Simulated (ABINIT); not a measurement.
# Cs2SnBr6 (Fm-3m): Bethe-Salpeter spectra with ABINIT, part 2 of 2

Wanted: excitons and ε₂ of Cs2SnBr6 (Fm-3m), with cost.

ABINIT 10.8.3; LDA and many-body steps on it, plane waves. Known limits of the many-body steps: not at the basis limit; no spin-orbit coupling; coarse k mesh; bindings not settled in the k mesh.

So far. Step 5 (Excitons): The lowest state lies at 3.014 eV, 0.753 eV under the direct gap. Step 6 (Triplet (no exchange term)): The lowest triplet lies at 2.944 eV; without spin-orbit coupling triplets are dark, so no spectrum is read.

### Step 7. Beyond Tamm-Dancoff

Level of this step: Bethe-Salpeter equation on LDA with a scissors shift, plane waves, norm-conserving pseudopotentials (ABINIT).

Input file run.abi:

```
acell 3*1.0 Angstrom
rprim 
  -0.000000000000 5.493141607300 5.493141607300
  5.493141607300 0.000000000000 5.493141607300
  5.493141607300 5.493141607300 0.000000000000
ntypat 3
znucl 55 50 35
natom 9
typat 1 1 2 3 3 3 3 3 3
xred 
  0.750000000000 0.750000000000 0.750000000000
  0.250000000000 0.250000000000 0.250000000000
  0.000000000000 0.000000000000 0.000000000000
  0.239351610000 0.239351610000 0.760648390000
  0.760648390000 0.760648390000 0.239351610000
  0.760648390000 0.239351610000 0.239351610000
  0.239351610000 0.760648390000 0.239351610000
  0.239351610000 0.760648390000 0.760648390000
  0.760648390000 0.239351610000 0.760648390000
pp_dirpath "pseudos"
pseudos "Cs.upf, Sn.upf, Br.upf"
ecut 38
ngkpt 2 2 2
nshiftk 1
shiftk 0 0 0
kptopt 1
chksymbreak 0
istwfk *1
occopt 1
irdwfk 1
optdriver 99
bs_calctype 1
mbpt_sciss 2.551 eV
bs_loband 56
nband 73
bs_exchange_term 1
bs_coulomb_term 11
bs_coupling 1
bs_algorithm 1
bs_freq_mesh 0 8 0.05 eV
zcut 0.15 eV
ecuteps 3.6
ecutwfn 19
inclvkb 2
irdscr 1
indata_prefix "in"
outdata_prefix "out"
tmpdata_prefix "tmp"
```

Command:

```bash
$ OMP_NUM_THREADS=1 mpirun -n 4 abinit run.abi > log
```

Numbers of over 12 decimals in the logs are rounded to 6 here.

Log:

```text
.Version 10.8.3 of ABINIT. v10.8.2 released Aug 2026.

 Symmetries : space group Fm -3 m (#225); Bravais cF (face-center cubic)
[... echo of the input left out ...]
== DATASET  1 ==================================================================
-   mpi_nproc: 4, omp_nthreads: 1 (-1 if OMP is not activated)

--- !DatasetInfo
iteration_state: {dtset: 1, }
dimensions: {natom: 9, nkpt: 3, mband: 73, nsppol: 1, nspinor: 1, nspden: 1, mpw: 8904, }
cutoff_energies: {ecut:  19.0, pawecutdg:  -1.0, }
electrons: {nelect:   1.42000000E+02, charge:   0.00000000E+00, occopt:   1.00000000E+00, tsmear:   1.00000000E-02, }

 Exciton: Calculation of dielectric properties by solving the Bethe-Salpeter equation
 in frequency domain and reciprocal space on a transitions basis set.
 Based on a program developed by L. Reining, V. Olevano, F. Sottile,
 S. Albrecht, and G. Onida. Incorporated in ABINIT by M. Giantomassi.

.Using double precision arithmetic ; gwpc =  8

[... cell and pseudopotentials left out ...]
--------------------------------------------------------------------------------

 ==== K-mesh for the wavefunctions ====
 Number of points in the irreducible wedge :     3
[... list of points left out ...]
 Together with 48 symmetry operations and time-reversal symmetry
 yields     8 points in the full Brillouin Zone.

 ==== Q-mesh for the screening function ====
 Number of points in the irreducible wedge :     3
[... list of points left out ...]
 Together with 48 symmetry operations and time-reversal symmetry
 yields     8 points in the full Brillouin Zone.

 vcoul_init : cutoff-mode = AUXILIARY_FUNCTION
 q-points for optical limit:   1
     1)      0.000010    0.000020    0.000030
 setmesh: FFT mesh size selected  =    45x   45x   45
[...]
q = (  0.000000  0.000000  1.907696) [r.l.u.]
 q = ( -0.000000  1.652113  1.652113) [r.l.u.]
 q = (  1.652113  0.000000  1.652113) [r.l.u.]
 q = (  1.652113  1.652113  0.000000) [r.l.u.]
 Number of electrons calculated from density =  141.1083; Expected =  142.0000
 average of density, n =  0.063076
 r_s =    1.5584
 omega_plasma =   24.2263 [eV]

. Writing resonant excitonic Hamiltonian on file out_BSR; file size=   0.00 [Gb].
. Writing coupling excitonic Hamiltonian on file out_BSC; file size=   0.00 [Gb].
. Direct diagonalization of the full excitonic Hamiltonian, Matrix size= 512
. Using LAPACK sequential version to solve FHv = ev with H positive definite.
 First excitonic eigenvalue:    3.02 [eV].
 Last  excitonic eigenvalue:   10.83 [eV].

 GW  direct gap       3.77  0.00 [eV]
 EXC direct gap       3.02  0.00 [eV]
 EXC binding energy   0.75  0.00 [eV]

 Excitonic eigenvalues up to the GW energy gap [eV]
257 (  3.02  0.00)
258 (  3.02  0.00)
259 (  3.03  0.00)
[...]
264 (  3.72  0.00)
265 (  3.72  0.00)

 Macroscopic dielectric function:
 omega [eV] <KS_RPA_nlf>  <GW_RPA_nlf>  <BSE>
   0.0000   2.6153   0.0000   1.8602   0.0000   1.8991  -0.0000
   0.0500   2.6160   0.0046   1.8602   0.0004   1.8992   0.0006
   0.1000   2.6182   0.0092   1.8604   0.0008   1.8995   0.0013
[...]
0.4000   2.6652   0.0407   1.8646   0.0033   1.9058   0.0051
   0.4500   2.6793   0.0471   1.8657   0.0038   1.9076   0.0058

 Writing KS-RPA macroscopic dielectric function without local fields to file: out_RPA_NLF_MDF
 Writing GW-RPA macroscopic dielectric function without local fields to file: out_GW_NLF_MDF
 Writing EXC Macroscopic dielectric function to file: out_EXC_MDF

== END DATASET(S) ==============================================================
================================================================================

 -outvars: echo values of variables after computation  --------
           etotal      0.0000000000E+00
            nband          73
             nkpt           3
          spgroup         225
 [... the other variables as echoed above ...]

 Calculation completed.
```

Run time: 50 s. Hardware: 4 MPI ranks of Arm Neoverse V1, shared host; peak memory 1.7 GiB; 3.3 min of CPU time.

This step gave:

```yaml
direct_gap_of_the_transition_levels: 3.767 eV
transitions_in_the_window: 256
lowest_state: 3.02 eV
binding_of_the_lowest_state_below_the_direct_gap: 0.7470 eV
coulomb_term_of_one_mesh_cell: 0.7550 eV
```

The binding is 0.99 times the screened Coulomb term of one mesh cell (0.76 eV), so it is not shown settled.

The lowest state lies at 3.020 eV, 0.747 eV under the direct gap.

### Step 8. Model screening

Edit run.abi of step 7 so:

```diff
@@ -33,9 +33,9 @@
 mbpt_sciss 2.551 eV
-bs_loband 56
-nband 73
+bs_loband 55
+nband 79
 bs_exchange_term 1
-bs_coulomb_term 11
-bs_coupling 1
-bs_algorithm 1
-bs_freq_mesh 0 8 0.05 eV
+bs_coulomb_term 21
+bs_coupling 0
+bs_algorithm 2
+bs_freq_mesh 0 10 0.1 eV
 zcut 0.15 eV
@@ -44,3 +44,6 @@
 inclvkb 2
-irdscr 1
+mdf_epsinf 3.91
+irdden 1
+bs_haydock_niter 300
+bs_haydock_tol -0.02 0
 indata_prefix "in"
```

Log:

```text
.Version 10.8.3 of ABINIT. v10.8.2 released Aug 2026.

 Symmetries : space group Fm -3 m (#225); Bravais cF (face-center cubic)
[... echo of the input left out ...]
== DATASET  1 ==================================================================
-   mpi_nproc: 4, omp_nthreads: 1 (-1 if OMP is not activated)

--- !DatasetInfo
iteration_state: {dtset: 1, }
dimensions: {natom: 9, nkpt: 3, mband: 79, nsppol: 1, nspinor: 1, nspden: 1, mpw: 8904, }
cutoff_energies: {ecut:  19.0, pawecutdg:  -1.0, }
[...]
0.1000   3.6068   0.0100   2.5698   0.0011   2.6761   0.0015
   0.2000   3.6166   0.0203   2.5709   0.0022   2.6776   0.0030
[...]
0.8000   3.8545   0.1223   2.5930   0.0091   2.7088   0.0129
   0.9000   3.9413   0.1586   2.5995   0.0103   2.7180   0.0148

== END DATASET(S) ==============================================================
================================================================================

 -outvars: echo values of variables after computation  --------
           etotal      0.0000000000E+00
            nband          79
             nkpt           3
          spgroup         225
 [... the other variables as echoed above ...]

 Calculation completed.
```

The job ended after 4.1 min (4 MPI ranks; peak memory 1.7 GiB).

Numbers from this step:

```yaml
direct_gap_of_the_transition_levels: 3.767 eV
transitions_in_the_window: 1088
coulomb_term_of_one_mesh_cell: 0.7550 eV
```

The ε₂ has structure finer than the step of the table below, so its rows give means over 0.5 eV, whole bins alone (the curve runs from 0 to 10 eV). Peaks (eV: height): BSE 3.50: 3.62, 6.90: 5.34, 7.60: 5.41, 8.30: 4.79, 9.70: 4.24; no electron-hole interaction 4.20: 3.54, 5.10: 1.97, 7.50: 7.15, 8.30: 4.73, 9.00: 7.21; Kohn-Sham, no shift 1.60: 3.45, 2.50: 1.90, 4.90: 6.94, 5.80: 4.61, 6.50: 7.07, 7.40: 4.10.

Mean over the three Cartesian directions of q; broadening 0.15 eV; transition window only. Limits: finite bands, cutoff and mesh; no spin-orbit coupling; coarse k mesh; exciton not shown settled in the k mesh. ε₂ against photon energy; means over each step:

```csv
photon energy (eV),BSE,no electron-hole interaction,"Kohn-Sham, no shift"
0.5,0.00782,0.00557,0.0613
1.0,0.0170,0.0117,0.249
1.5,0.0299,0.0194,1.97
2.0,0.0525,0.0303,0.961
2.5,0.107,0.0486,1.31
3.0,0.386,0.0882,0.799
3.5,2.36,0.235,0.358
4.0,0.780,1.77,0.680
4.5,0.748,1.17,1.86
5.0,0.564,1.28,5.40
5.5,0.461,0.867,3.71
6.0,0.626,0.383,3.49
6.5,2.25,0.589,5.17
7.0,3.88,1.67,3.32
7.5,3.80,5.31,3.68
8.0,3.69,3.68,2.02
8.5,4.28,3.57,0.649
9.0,2.46,5.16,0.349
9.5,3.52,3.37,0.235
```

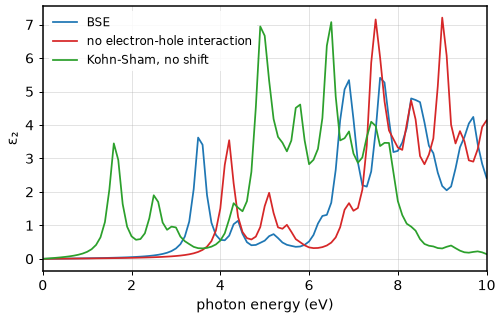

ε₂ against photon energy.

### Step 9. Two recursion steps

Edit run.abi of step 8 so:

```diff
@@ -33,9 +33,9 @@
 mbpt_sciss 2.551 eV
-bs_loband 55
-nband 79
+bs_loband 58
+nband 73
 bs_exchange_term 1
-bs_coulomb_term 21
+bs_coulomb_term 11
 bs_coupling 0
 bs_algorithm 2
-bs_freq_mesh 0 10 0.1 eV
+bs_freq_mesh 0 7 0.05 eV
 zcut 0.15 eV
@@ -44,6 +44,4 @@
 inclvkb 2
-mdf_epsinf 3.91
-irdden 1
-bs_haydock_niter 300
-bs_haydock_tol -0.02 0
+irdscr 1
+bs_haydock_niter 2
 indata_prefix "in"
```

Log:

```text
.Version 10.8.3 of ABINIT. v10.8.2 released Aug 2026.

 Symmetries : space group Fm -3 m (#225); Bravais cF (face-center cubic)
[... echo of the input left out ...]
== DATASET  1 ==================================================================
-   mpi_nproc: 4, omp_nthreads: 1 (-1 if OMP is not activated)

--- !DatasetInfo
iteration_state: {dtset: 1, }
dimensions: {natom: 9, nkpt: 3, mband: 73, nsppol: 1, nspinor: 1, nspden: 1, mpw: 8904, }
cutoff_energies: {ecut:  19.0, pawecutdg:  -1.0, }
electrons: {nelect:   1.42000000E+02, charge:   0.00000000E+00, occopt:   1.00000000E+00, tsmear:   1.00000000E-02, }

 Exciton: Calculation of dielectric properties by solving the Bethe-Salpeter equation
 in frequency domain and reciprocal space on a transitions basis set.
 Based on a program developed by L. Reining, V. Olevano, F. Sottile,
 S. Albrecht, and G. Onida. Incorporated in ABINIT by M. Giantomassi.

.Using double precision arithmetic ; gwpc =  8

[... cell and pseudopotentials left out ...]
--------------------------------------------------------------------------------

 ==== K-mesh for the wavefunctions ====
 Number of points in the irreducible wedge :     3
[... list of points left out ...]
 Together with 48 symmetry operations and time-reversal symmetry
 yields     8 points in the full Brillouin Zone.

 ==== Q-mesh for the screening function ====
 Number of points in the irreducible wedge :     3
[... list of points left out ...]
 Together with 48 symmetry operations and time-reversal symmetry
 yields     8 points in the full Brillouin Zone.

 vcoul_init : cutoff-mode = AUXILIARY_FUNCTION
 q-points for optical limit:   1
     1)      0.000010    0.000020    0.000030
 setmesh: FFT mesh size selected  =    45x   45x   45
[...]
q = (  1.907696  0.000000  0.000000) [r.l.u.]
 q = (  0.000000  1.907696  0.000000) [r.l.u.]
 q = (  0.000000  0.000000  1.907696) [r.l.u.]
 q = ( -0.000000  1.652113  1.652113) [r.l.u.]
 q = (  1.652113  0.000000  1.652113) [r.l.u.]
 q = (  1.652113  1.652113  0.000000) [r.l.u.]
 Number of electrons calculated from density =  141.1083; Expected =  142.0000
 average of density, n =  0.063076
 r_s =    1.5584
 omega_plasma =   24.2263 [eV]

. Writing resonant excitonic Hamiltonian on file out_BSR; file size=   0.00 [Gb].
 Writing KS-RPA macroscopic dielectric function without local fields to file: out_RPA_NLF_MDF
 Writing GW-RPA macroscopic dielectric function without local fields to file: out_GW_NLF_MDF
 WARNING: Haydock algorithm did not converge within   2.00E-02 after 2 iterations.
 WARNING: Haydock algorithm did not converge within   2.00E-02 after 2 iterations.
 WARNING: Haydock algorithm did not converge within   2.00E-02 after 2 iterations.
 WARNING: Haydock algorithm did not converge within   2.00E-02 after 2 iterations.
 WARNING: Haydock algorithm did not converge within   2.00E-02 after 2 iterations.
 WARNING: Haydock algorithm did not converge within   2.00E-02 after 2 iterations.
 Writing EXC Macroscopic dielectric function to file: out_EXC_MDF

 Macroscopic dielectric function:
 omega [eV] <KS_RPA_nlf>  <GW_RPA_nlf>  <BSE>
   0.0000   2.3365   0.0000   1.6769   0.0000   1.9674   0.0000
   0.0500   2.3372   0.0044   1.6769   0.0004   1.9676   0.0012
   0.1000   2.3393   0.0089   1.6771   0.0007   1.9682   0.0025
[...]
0.4000   2.3845   0.0392   1.6807   0.0029   1.9807   0.0102
   0.4500   2.3981   0.0455   1.6818   0.0033   1.9843   0.0115

== END DATASET(S) ==============================================================
================================================================================

 -outvars: echo values of variables after computation  --------
           etotal      0.0000000000E+00
            nband          73
             nkpt           3
          spgroup         225
 [... the other variables as echoed above ...]

 Calculation completed.
```

It took 32 s on 4 MPI ranks; peak memory 1.7 GiB.

The run ended normally, though the input holds a fault or crude settings.

The fault put into this input: two recursion steps.

### Step 10. The runs together

Times are wall times on 4 MPI ranks of Arm Neoverse V1, shared host, good to a factor of about two.

```csv
run,mesh,transitions,broadening (eV),direct gap (eV),lowest state (eV),binding (eV),mesh cell's term (eV),tallest peak (eV),height,time
excitons,2×2×2,1088,0.15,3.767,3.014,0.753,0.755,6.80,5.45,4.1 min
triplet (no exchange term),2×2×2,256,0.15,3.767,2.944,0.823,0.755,-,-,38 s
beyond Tamm-Dancoff,2×2×2,256,0.15,3.767,3.020,0.747,0.755,6.85,4.59,50 s
model screening,2×2×2,1088,0.15,3.767,-,-,0.755,7.60,5.41,4.1 min
```

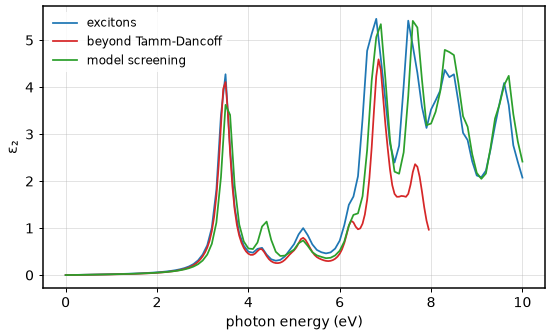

The spectra of the runs.

### Step 11. What came out

```
excitons                   : lowest state 3.014 eV (not settled in the k mesh)
triplet (no exchange term) : lowest state 2.944 eV (not settled in the k mesh)
beyond Tamm-Dancoff        : lowest state 3.020 eV (not settled in the k mesh)
model screening            : tallest peak 7.6 eV
```

On the 2×2×2 mesh the lowest exciton lies at 3.014 eV, 0.753 eV below the direct gap; one cell of the mesh carries a screened Coulomb term of 0.76 eV, so this binding is not shown settled. That state is dark or weak; the first strong one lies at 3.477 eV. Bindings below are those of the lowest state. Triplet (no exchange term), against «excitons (2×2×2)»: the lowest state moves by −0.069 eV (keys changed: bs_loband, nband, bs_exchange_term and bs_freq_mesh). Triplets are dark. Beyond Tamm-Dancoff, against «excitons (2×2×2)»: the lowest state moves by +0.006 eV (keys changed: bs_loband, nband, bs_coupling and bs_freq_mesh). Model screening, against «excitons (2×2×2)»: the tallest peak goes from 6.80 eV to 7.60 eV (keys changed: bs_coulomb_term, bs_algorithm, irdscr, mdf_epsinf, irdden, bs_haydock_niter and bs_haydock_tol). For «beyond Tamm-Dancoff» the program prints the energy to 0.01 eV alone, so further digits and smaller shifts mean nothing. Lines within a few meV of each other can be one level split by numerical noise, or distinct levels. Screening is static and electronic alone, and only transitions inside the band window count. The 2×2×2 mesh is coarse for this cell, which bears on the long-range parts of exchange and screening. The many-body steps are scalar-relativistic: spin-orbit coupling is not in them.

[Paths, hosts, dates, memory and timing lines, banners, echoed tables and standing remarks are left out of the program output.]

[Logs are printed without paths, hosts, clocks, repeated set-up lines and the standing remarks that a program may print on its own settings, such as how far it seeks lower states.]

[Runs of the session that timed out or met a known fault of the program may be left out.]

[Hosts, paths, dates, database ids (printed as entryN), source tags and the programs' standing remarks are cut or masked in the printed files.]

[G0W0 gaps are taken among the corrected bands and points alone; a level outside them can change the order at an edge.]

[Where the unnamed code stands beside ABINIT at settings called matched, ABINIT's density can come from a denser mesh and the files from another edition; pairs whose starting gaps differed by over 0.03 eV were left out, so agreement reads better than it is.]
